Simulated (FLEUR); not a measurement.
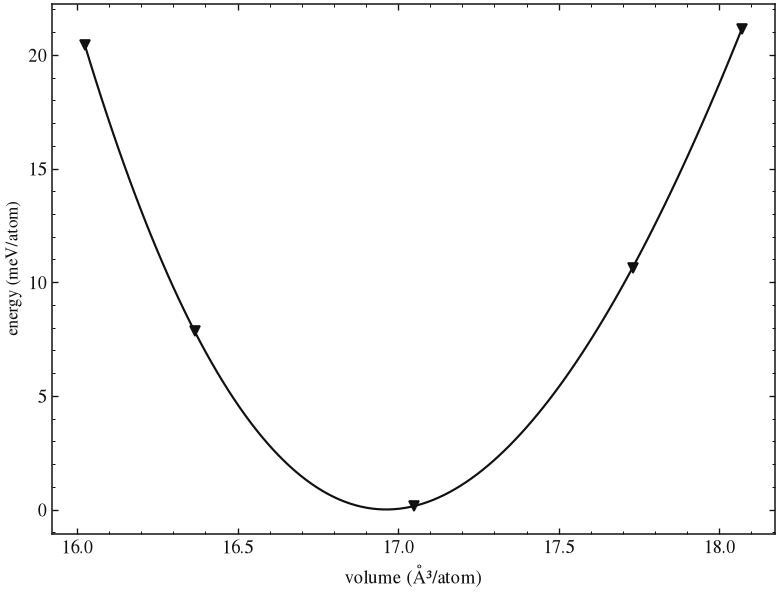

Plotted: energy against volume for Ag, space group Fm-3m (No. 225).

Cell as given: a = 2.889 Å, b = 2.889 Å, c = 2.889 Å, α = 60.00°, β = 60.00°, γ = 60.00°; 1 atom.

Computed with FLEUR MaX-R8.1 (later development tree): all-electron LAPW DFT, no spin polarisation; energies at scaled volumes of the given cell, shape and fractions fixed, counted from the fit's minimum, third-order Birch-Murnaghan fit. Level: SCAN.

| setting | value |
| --- | --- |
| k mesh | 11×11×11 |
| occupations | Fermi–Dirac |
| smearing width | 0.05 eV |
| potentials | all electron |
| program settings | basis FLAPW, kmax 4.1 1/bohr |

> How stiff is the solid, and where is its volume at rest?

A third-order Birch–Murnaghan fit gives V0 = 16.96 Å³/atom, B0 = 110 GPa and B′ = 6.4.
